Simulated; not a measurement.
# FeSb (P6_3/mmc): Heisenberg exchange couplings from a Python script

The task is the Heisenberg exchange couplings, for FeSb (P6_3/mmc).

The COD entry's cell or inner coordinates are ideal or old and differ from later refinements, so a difference from it is no clean test against experiment.

All numbers are computed with the Python package of the program. Level of theory: DFT LDA, plane waves, PAW.

## 1. The system

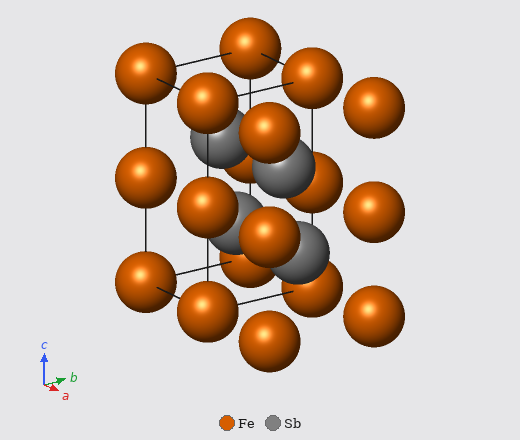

The structure that the script starts from, seen slightly off an axis (iron orange, antimony grey). 2×1×1 cells are drawn. Atoms on cell faces are repeated.

No structure file is read: the coordinates are typed or built in the script.

## 2. The script

fesb_jij.py

```python
'''Heisenberg exchange couplings of FeSb.'''

from dataclasses import dataclass
import logging
import sys

import dft
import numpy as np

logging.basicConfig(stream=sys.stdout, format='[%(levelname)s] %(message)s')
logger = logging.getLogger('run')
logger.setLevel(logging.INFO)


@dataclass(frozen=True)
class RunConfig:
    kgrid: tuple[int, ...] = (9, 9, 6)
    smearing: str = 'fermi_dirac'
    sigma: float = 0.1
    functional: str = 'LDA'
    tolerance: float = 1e-09


cfg = RunConfig()


def main() -> None:
    xtal = (
        dft.Lattice.of([4.06, 0.0, 0.0], [-2.03, 3.516063, 0.0], [0.0, 0.0, 5.13])
        .atom('Fe', [0.0, 0.0, 0.0], moment=3.5)
        .atom('Fe', [0.0, 0.0, 0.5], moment=-3.5)
        .atom('Sb', [1 / 3, 2 / 3, 0.25])
        .atom('Sb', [2 / 3, 1 / 3, 0.75])
    )

    base = (
        xtal.calculation()
        .spin('collinear')
        .kpoints(*cfg.kgrid)
        .occupations(cfg.smearing, width=cfg.sigma)
        .functional(cfg.functional)
        .scf(tolerance=cfg.tolerance)
        .eigenstates(nscf_kmesh=(6, 6, 5))
        .exchange_couplings(magnetic=['Fe'])
    )
    couplings = base.run(threads=1).exchange_couplings().to_plain()
    for atom in couplings['atoms']:
        print(atom['site']['symbol'], atom['role'], 'moment', round(atom['moment_mub'], 3), 'muB')
    shells = {}
    for pair in couplings['pairs']:
        key = (pair['site'], pair['partner'], round(float(np.linalg.norm(pair['displacement_ang'])), 2))
        shells.setdefault(key, []).append(1000 * pair['coupling_ev'])
    logger.info('site partner distance (A)  count  mean J (meV)')
    for (i, j, d), values in sorted(shells.items(), key=lambda item: item[0][2])[:10]:
        logger.info(f'{i:4d} {j:7d} {d:12.2f} {len(values):6d} {np.mean(values):13.3f}')
    print('mean-field order:', couplings['mean_field_order'])


if __name__ == '__main__':
    main()
```

## 3. The calls as engine input

The engine receives this input:

```yaml
crystal:
  lattice:
    - [4.06, 0.0, 0.0]
    - [-2.03, 3.516063, 0.0]
    - [0.0, 0.0, 5.13]
  atoms:
    - { symbol: Fe, position: [0.0, 0.0, 0.0], spin: 3.5 }
    - { symbol: Fe, position: [0.0, 0.0, 0.5], spin: -3.5 }
    - { symbol: Sb, position: [0.3333333333333333, 0.6666666666666666, 0.25] }
    - { symbol: Sb, position: [0.6666666666666666, 0.3333333333333333, 0.75] }
kpoints:
  mp_grid:
    grid: [9, 9, 6]
hamiltonian:
  xc: lda
magnetization:
  spin_polarized: true
scf:
  convergence:
    dr2_threshold: 1.0e-09
  occupations:
    method: fermi_dirac
    width: 0.1
output:
  eigenstates:
    nscf_kmesh:
      grid: [6, 6, 5]
    exchange_couplings:
      magnetic:
        - { species: Fe }
```

## 4. Launch

On the command line:

```console
> python fesb_jij.py
```

Log:

```text
DeckWarning: basis.ecutwfc = 420 eV, auto-derived from the records' recommended cutoffs: set by Fe (normal level)
RunWarning: the starting moments were not kept: 1 of 2 ended reversed and 1 kept their direction, counting a site from 0.1 μB. The largest reversed, site 1 (counted from 0, in the order of the report's site_moments_mub), started with -3.5 μB and closes at +1.5e0 μB in its sphere. The starting moments cancel, and the net magnetisation is 2.8e0 μB in size, over 0.1 of its absolute magnetisation of [...]
Fe magnetic moment 1.415 muB
Fe magnetic moment 1.415 muB
Sb relaxed moment -0.01 muB
Sb relaxed moment -0.01 muB
[INFO] site partner distance (A)  count  mean J (meV)
[INFO]    0       1         2.56      2        26.659
[INFO]    1       0         2.56      2        26.659
[INFO]    0       0         4.06      6        -3.586
[INFO]    1       1         4.06      6        -3.586
[INFO]    0       1         4.80     12         0.087
[INFO]    1       0         4.80     12         0.087
[INFO]    0       0         5.13      2        -0.125
[INFO]    1       1         5.13      2        -0.125
[INFO]    0       0         6.54     12         0.122
[INFO]    1       1         6.54     12         0.122
mean-field order: {'temperature_k': 494.6919099382369, 'q_frac': [0.3333333333333333, 0.3333333333333333, 0.0]}
```

(Warnings from the package without file and line, shortened.)

Run time: 2.8 min. Hardware: 1 thread of Arm Neoverse V2, shared host; peak memory 1.1 GiB.

## 5. What the engine kept of the run

From the engine's report, whether the script printed it or not:

```
             item         value
SCF cycles in all            19
  k-points solved            62
      plane waves          1421
            bands            42
valence electrons            62
 free energy (eV)  -21511.50298
 Fermi level (eV)        13.890
```

## 6. Outcome

| quantity | value |
| --- | --- |
| free energy | -21511.5030 eV (-5377.8757 eV/atom) |
| gap on the mesh | none |
| moment, net / absolute | 2.80 / 3.28 μB per cell |

What this shows: The mesh shows no gap. Notes:
- The SCF didn't keep the moments it started from (some shrank, vanished or turned); what is printed is the state reached.
- Of the deposited cell: the entry's cell lengths or inner coordinates differ somewhat from later room-temperature determinations.
- The couplings are those of E = -sum over i != j of J_ij e_i.e_j for unit vectors, so J > 0 favours parallel moments. Couplings oscillate with the k-mesh and hold for small turns from this magnetic state; mean-field temperatures overestimate ordering, and where the couplings favour a wavevector other than zero the state started from isn't the stable order. The starting moments were not kept in at least one run, so it stands on a weaker or other magnetic state than the one typed.
